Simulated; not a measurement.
# Zr_Al (0) in a 54-atom cell of AlN (F-43m), part 2 of 2

How does the lattice of AlN (F-43m) respond to Zr_Al at charge 0, and which states lie at the filling edge? The model is a cell of 54 host atoms with 1 Al taken out and 1 Zr put in.

Plane-wave PAW DFT, r2SCAN; relaxation and single points of a defect supercell.

So far: The starting structure; Geometry, r2SCAN.

## (2) Geometry, r2SCAN (continued)

Level of this step: plane-wave PAW DFT, r2SCAN; relaxation of all atoms of a defect supercell; PAW set soft_1.

Relaxation path:

```tsv
step	energy less that of the first step (eV)	largest force component (eV/Å)
1	0.0000	4.1296
2	-2.8948	1.7987
3	-3.0711	3.0233
4	-3.7881	0.4723
5	-3.8162	0.1155
6	-3.8201	0.0689
7	-3.8209	0.0477
8	-3.8212	0.0114
9	-3.8212	0.0113
```

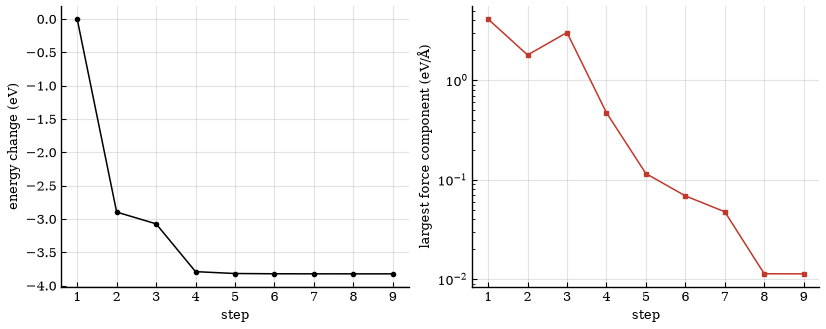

Energy and largest force along the relaxation.

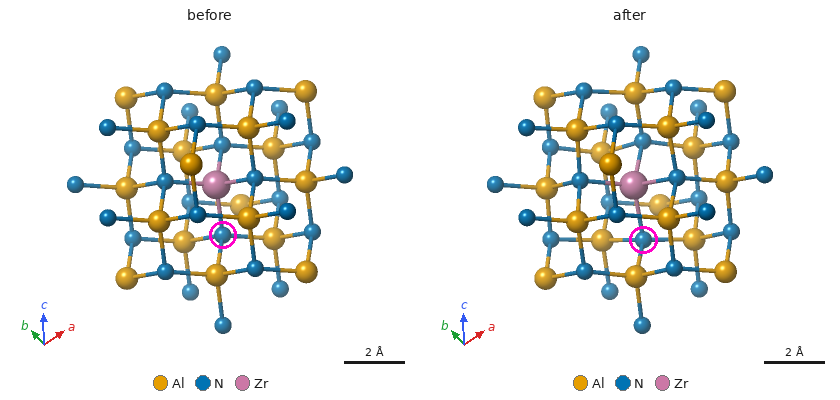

Before and after: the atoms that start within 5 Å of the centre. N34, which moves most, is ringed if it is among them.

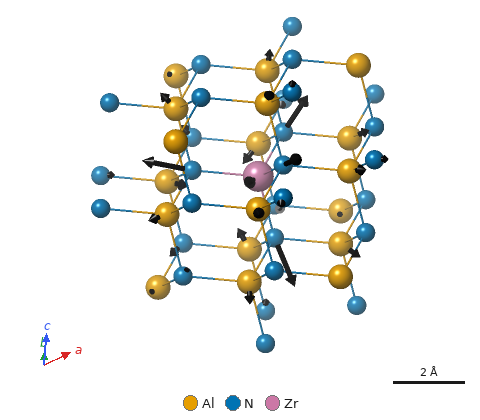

Displacements in the relaxation from the typed sites near the centre, exaggerated, the mean shift taken out; the longest in the cell stands for 0.18 Å.

The atoms that moved most (Å, from the sites as typed, ahead of the random displacement, the mean shift of all atoms taken out):

```tsv
atom	dx	dy	dz	length
N34	-0.130	-0.079	0.093	0.178
N18	0.089	-0.076	-0.129	0.174
N36	0.077	0.124	0.078	0.165
N30	-0.088	0.083	-0.089	0.150
Zr35	0.039	-0.051	0.044	0.078
Al23	-0.019	-0.058	-0.020	0.064
Al5	-0.018	0.018	0.052	0.058
Al21	0.053	0.015	-0.016	0.057
```

The largest force component ends at 0.0113 eV/Å, within the tolerance of 0.02 eV/Å. The energy fell by 3.82 eV, counted from the randomly displaced start.

Neighbours of Zr35 at the end:

```tsv
atom	distance (Å)
N34	2.037
N36	2.038
N18	2.038
N30	2.119
Al21	3.001
Al5	3.001
Al23	3.004
Al33	3.134
Al17	3.137
Al51	3.142
Al53	3.143
Al31	3.145
Al13	3.147
```

## (3) Levels and charges at this geometry

The relaxed structure is kept and the sampling changed to a 2×2×2 shifted mesh. This run also reports how far each state near the gap is spread, and the spin density at the nuclei.

The sampling is now a 2×2×2 shifted mesh.

q0_M1.point/input.yaml

```yaml
crystal:
  checkpoint: "../q0_M1.relax.run"
  host: checkpoint
basis:
  ecutwfc: 500
  xc_grid: 2
hamiltonian:
  xc: r2scan
  pseudopotentials: { kind: paw, paw: { folder: soft_1 } }
kpoints:
  mp_grid: { grid: [2, 2, 2], shift: [0.5, 0.5, 0.5] }
magnetization:
  spin_polarized: true
  initial_magnetization: 1
  spin_locking: { lock_magnetization: hard }
scf:
  occupations: { method: fermi_dirac, width: 0.01 }
  max_iter: 80
output:
  forces: true
  eigenvalues: true
  charged_corrections:
    epsilon: 4.64
    static_epsilon: 8.51
    defect_position: [0.333333, 0.666667, 0.666667]
  eigenstates: { localisation: true }
  populations: true
  efg: {}
  band_densities: [{ bands: [v1, v1] }, { bands: [c1, c1] }]
  write_density: true
  write_potential: true
  volumetric_format: npy
checkpoint:
  read: "../q0_M1.relax.run"
  write: "../q0_M1.point.run"
  compress: false
  write_wavefunctions: false
  write_every: 100000
```

On the command line:

```console
dft run input.yaml --threads 4 --pin off --max-ram 7536MiB --backend cpu --events-out ev --progress --plain --runs-dir out
```

Numbers of over 12 decimals in the logs are rounded to 6 here.

Log:

```text
[...]
crystal.checkpoint: the structure is that of <dir>, a `relax` run, at its step 9: its result, under r2scan at a charge of 0 e; 54 atoms read, 0 with a starting moment; crystal.structure_sha256 for this input is
Zr: output.efg is read without spin–orbit coupling, which moves field gradients at and beside such atoms by some per cent and up to a factor of two; PAW files take it under magnetization.noncollinear and magnetization.spin_orbit
[...]
Crystal: 54 atoms, lattice volume = 563.102 Å³
Basis set: ecut = 500 eV, 14331 PW (Γ), exchange–correlation on 144×144×144 points (8 copies of the dense FFT grid, shifted against one another)
Bands: 167, of which v1, the nominal top of the filled ones, is band 113 counted from 1 (112 counted from 0)
Symmetry: 1 space group operations
[...]
k-points: 4 of 8 (time reversal used)
[...]
Stability of the state it starts from, as read at its close in the collinear treatment: not read, because the mixer in use, unlike msr1, does not test its closes by its own steps (another_mixer); its run was given moments
Starting moments: Σ|m| = 1 μB on 54 of 54 sites; this step starts from the density that it was given
[...]
SCF iter  11: F=-28719.723660 eV  HF=-28719.723660 eV  |F-HF|=7.31e-10  |Δ(HF+E_count)|=   3.85e-9  Δρ=6.64e-7 (↑6.56e-7 ↓6.64e-7)  dr2=6.70e-9  dr2_τ=8.57e-11  dr2_m=1.89e-10  M=1.000 μB ∫|m|=1.067 μB  ethr=1.41e-11  ⟨swp⟩=6.4  Hψ=5552  notcnv=0
SCF 1 converged in 11 iterations: F = -28719.723660 eV  dr2 = 6.70e-9
[...]
this state was not tested for a lower state beside it, because the mixer in use, unlike msr1, does not test its closes by its own steps (another_mixer; see scf.mixing.algorithm and scf.lower_state_search)
SCF converged after 11 iterations
Magnetization: 1.0000 μB (113.0000 up, 112.0000 down)
Absolute magnetization: 1.0694 μB (∫|ρ↑−ρ↓|, with the PAW one-centre terms)
[...]
Per-site moments (μB) at R_I (Å): [(0.00130871, 0.770130), (0.0014243, 0.777232), (0.00126884, 0.772182), [... 51 left out ...]
Free energy (F): -28719.723660 eV
[...]
Internal energy: -28719.723660 eV  (E = F + TS)
E sigma→0 (E₀):  -28719.723660 eV
Fermi energy:    10.943327 (↑ 11.062938, ↓ 9.124239) eV
[...]
--- Forces (eV/Å), atoms counted from 1 ---
  atom   1  Al     0.06241785     0.08297095    -0.01678895
  atom   2  N     -0.04858264    -0.03840842    -0.03124978
  [... 2 atoms left out ...]
  atom   5  Al     0.21227517    -0.14590381    -0.15289327
  [... 12 atoms left out ...]
  atom  18  N     -0.09143183    -0.12806341     0.06997604
  [... 2 atoms left out ...]
  atom  21  Al    -0.14841569    -0.13599926     0.20744138
  [... 1 atom left out ...]
  atom  23  Al     0.15704625     0.17870692     0.15991884
  [... 6 atoms left out ...]
  atom  30  N      0.07714712    -0.09548214     0.09668407
  atom  31  Al     0.04507538     0.03856204    -0.01457958
  [... 2 atoms left out ...]
  atom  34  N      0.06453726    -0.12028069    -0.09923882
  atom  35  Zr    -0.18587548     0.29268547    -0.21354791
  atom  36  N      0.04304599    -0.09584849     0.04474706
  [... 16 atoms left out ...]
  atom  53  Al    -0.01118111     0.03434797     0.04303803
  [... 1 atom left out ...]
  max |Σ_I F_I| component: 3.51e-3 eV/Å
--- PAW observables at the nuclei: V_zz in 10²¹ V/m², potentials from the cell's mean, atoms counted from 1 ---
  [... 8 lines on atoms farther from the defect left out ...]
  atom   5  Al V_zz =    +0.631689   η = 0.3385   by run symmetry: allowed
            electrostatic potential = -1231.286309 V   contact ρ = 10107.817339 e/Å³   contact ρ_s (e/Å³): all electrons -0.002930, valence -0.005456
  [... 24 lines on atoms farther from the defect left out ...]
  atom  18  N  V_zz =    -2.135292   η = 0.1127   by run symmetry: allowed
[...]
atom  21  Al V_zz =    +0.638873   η = 0.3787   by run symmetry: allowed
[...]
atom  23  Al V_zz =    +0.692782   η = 0.1323   by run symmetry: allowed
[...]
atom  30  N  V_zz =    -2.142982   η = 0.0174   by run symmetry: allowed
[...]
atom  31  Al V_zz =    -0.779599   η = 0.5336   by run symmetry: allowed
[...]
atom  34  N  V_zz =    -2.168785   η = 0.1072   by run symmetry: allowed
[...]
atom  35  Zr V_zz =    -6.416473   η = 0.1944   by run symmetry: allowed
[...]
atom  36  N  V_zz =    -2.110304   η = 0.0875   by run symmetry: allowed
[...]
atom  53  Al V_zz =    -0.783996   η = 0.5412   by run symmetry: allowed
[...]
--- Band table (eV; the first three rows and the last of 8) ---
[...]
[... further k-points left out ...]
--- Löwdin populations: 54 sites ---
  site symbol       q [e]    m [muB]
     0     Al      1.8897     0.0106
     1      N      6.0486     0.0021
  [... 2 atoms left out ...]
     4     Al      1.9526     0.0861
  [... 12 atoms left out ...]
    17      N      5.9421     0.0111
  [... 2 atoms left out ...]
    20     Al      1.9525     0.0858
  [... 1 atom left out ...]
    22     Al      1.9546     0.0887
  [... 6 atoms left out ...]
    29      N      5.9908     0.0494
    30     Al      1.9013     0.0092
  [... 2 atoms left out ...]
    33      N      5.9420     0.0107
    34     Zr     10.7955     0.2421
    35      N      5.9412     0.0104
  [... 16 atoms left out ...]
    52     Al      1.9014     0.0092
  [... 1 atom left out ...]
  spilling = 0.008014 (of n_electrons = 225.000000)
--- Band densities, each state counted as filled ---
  window                                       electrons  max residual (eV)  cut levels
  bands: [v1, v1]                    1.000000 + 1.000000             1.5e-4           0
  bands: [c1, c1]                    1.000000 + 1.000000             1.8e-4           0
```

Run time: 1.8 min. Hardware: 4 threads of Arm Neoverse V2, shared host; peak memory 3 GiB; 6.8 min of CPU time.

Under r2SCAN at a 2×2×2 shifted mesh the largest force component on this structure is 0.29 eV/Å, so it isn't at rest in these settings.

From eigenstates.tsv, first k-point; energies on the run's zero. The participation number counts the atoms that a state is spread over, of 54; bands count from 0.

```tsv
spin	band	energy (eV)	occupation	participation	largest share on	share
down	106	6.704	1.00	27.3	N36	0.09
down	107	6.739	1.00	24.6	N12	0.07
down	108	6.816	1.00	23.2	N24	0.12
down	109	6.856	1.00	23.6	N34	0.08
down	110	6.973	1.00	30.3	N44	0.06
down	111	7.007	1.00	27.1	N24	0.07
down	112	11.757	0.00	14.6	Zr35	0.23
down	113	11.790	0.00	10.3	Zr35	0.29
down	114	11.970	0.00	18.6	Zr35	0.20
down	115	12.278	0.00	12.6	Zr35	0.25
down	116	12.357	0.00	24.7	Zr35	0.16
up	107	6.729	1.00	24.4	N12	0.07
up	108	6.790	1.00	25.6	N24	0.11
up	109	6.844	1.00	24.1	N34	0.08
up	110	6.962	1.00	29.5	N44	0.06
up	111	6.997	1.00	27.3	N24	0.07
up	112	10.674	1.00	12.3	Zr35	0.19
up	113	11.721	0.00	9.7	Zr35	0.30
up	114	11.794	0.00	12.6	Zr35	0.25
up	115	12.034	0.00	8.6	Zr35	0.32
up	116	12.297	0.00	7.0	Zr35	0.36
up	117	12.324	0.00	38.0	Zr35	0.10
```

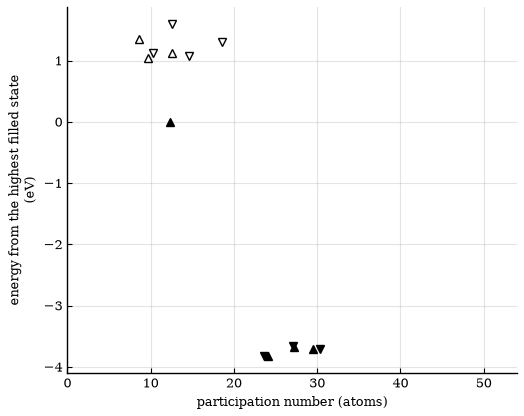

States next to the filling edge at the first k-point: energy against spread. Filled marks are occupied, open marks empty; triangles up and down are the spins.

Under r2SCAN at the first k-point of a 2×2×2 shifted mesh, the highest filled state is spin up, spread over 12 of 54 atoms, and the lowest empty one, 1.05 eV above it, is spin up, spread over 10 of 54 atoms.

Valence electrons by atom (Löwdin), nearest atoms first, with the excess over far atoms of the same element, which can also hold differences between inequivalent host sites (the log counts sites from 0):

```tsv
atom	distance from the centre (Å)	electrons	excess
Zr35	0.08	10.795	-
N30	2.04	5.991	-0.061
N36	2.06	5.941	-0.110
N18	2.06	5.942	-0.109
N34	2.06	5.942	-0.110
Al23	3.06	1.955	0.065
Al5	3.07	1.953	0.063
Al21	3.07	1.953	0.063
```

The largest moments in the atoms' spheres: Zr35 0.08, N30 0.02, N4 0.02, N22 0.02, N6 0.02, N18 0.01 μB.

Isotropic hyperfine couplings from the contact spin densities (Fermi contact term with core polarisation, no dipolar part), the largest:

```tsv
atom	isotope	distance from the centre (Å)	contact spin density (e/Å³)	A (MHz)
Zr35	91Zr	0.08	0.714	-44.1
N4	14N	3.67	0.353	16.9
N22	14N	3.68	0.338	16.2
N6	14N	3.68	0.338	16.2
Al9	27Al	5.34	0.0566	9.8
N30	14N	2.04	0.174	8.3
Al27	27Al	5.35	0.0451	7.8
Al11	27Al	5.34	0.0451	7.8
N24	14N	4.73	0.103	4.9
N20	14N	4.73	0.0978	4.7
```

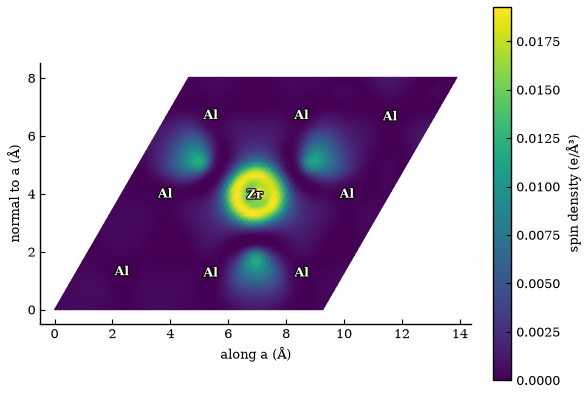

Spin density in the ac plane at fractional y = 0.667, through the centre, with atoms of Al and Zr within 0.45 Å of it.

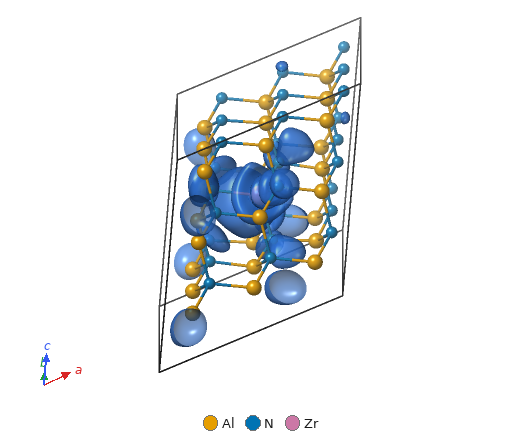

Surface of spin density = 0.0043 e/Å³, which holds about 70 % of the integral of its size.

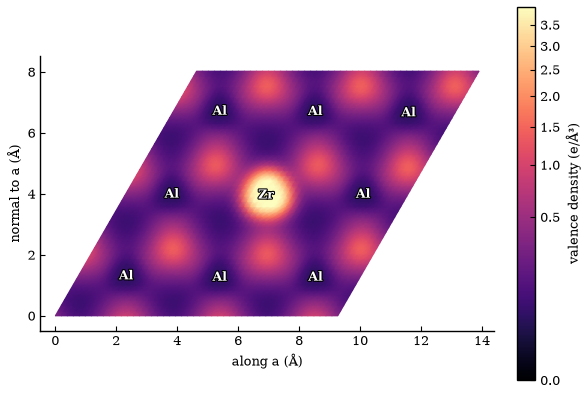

Valence density in the ac plane at fractional y = 0.667, through the centre, with atoms of Al and Zr within 0.45 Å of it. It is the smooth field of the valence electrons, not physical close to the nuclei. The colour scale is stretched toward low values.

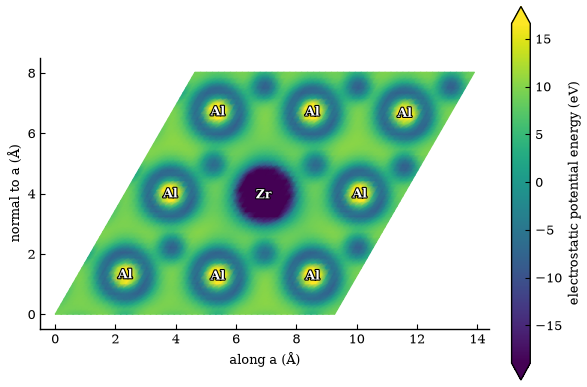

Electrostatic potential energy in the ac plane at fractional y = 0.667, through the centre, with atoms of Al and Zr within 0.45 Å of it. With pseudopotentials it is smooth inside the atoms' cores, unlike the true potential.

From the caveats of place-levels on the r2SCAN run of this state at a 2×2×2 shifted mesh, each cut to its opening words:

- charge 0 (1 μB): its alignment with the host at atomic sites is doubtful: the mean over the far sites moves by +0.0991 eV from their farther parts to their nearer, more than [...]
- charge 0 (1 μB): flagged: stability check not made

## (4) Results

- charge: 0
- total moment: 1.00 μB, locked in the input
- energy gained in the first finished relaxation of this state as set up: 3.82 eV, from the randomly displaced start
- largest displacement from the ideal sites: 0.18 Å
- neighbours of Zr35: N 2.04, N 2.04, N 2.04, N 2.12, Al 3.00, Al 3.00, Al 3.00 Å
- move of Zr35 off its site: 0.08 Å
- highest filled state at the first k-point: spin up, spread over 12 of 54 atoms
- lowest empty state at the first k-point: 1.05 eV above it, spin up, spread over 10 of 54 atoms

What this shows: At charge 0 the cell relaxes by 3.82 eV from its start (a figure that depends in part on that start) in its first finished relaxation; after the last one (r2SCAN) atoms stand up to 0.18 Å from the ideal sites; at the first k-point the highest filled state is spread over 12 of 54 atoms and the lowest empty one lies 1.05 eV above it. place-levels (r2SCAN) holds charge 0 at 1 μB, and puts (+1/0) at 3.81 eV and (0/−1) at 4.34 eV (with band filling) above the valence top, with a gap of 3.92 eV. The energy fell by 3.821 eV from the randomly displaced start; against the sites as typed, N34 ends farthest off, by 0.18 Å, once the mean shift is taken out. Limits: r2SCAN makes the gap too small and tends to spread out bound carriers; force components of up to 0.29 eV/Å remain in a run at the final settings.

[Logs are printed without paths, hosts, clocks, repeated set-up lines and the standing remarks that a program may print on its own settings, such as how far it seeks lower states.]

[Hosts, paths, dates, database ids (printed as entryN), source tags and the programs' standing remarks are cut or masked in the printed files.]

[A defect's name tells the site on which it was built; relaxed atoms can leave that site.]

[For some hosts the program warned that the k-mesh of the response run may be too coarse for force constants and the static dielectric constant; such warnings are not shown here.]
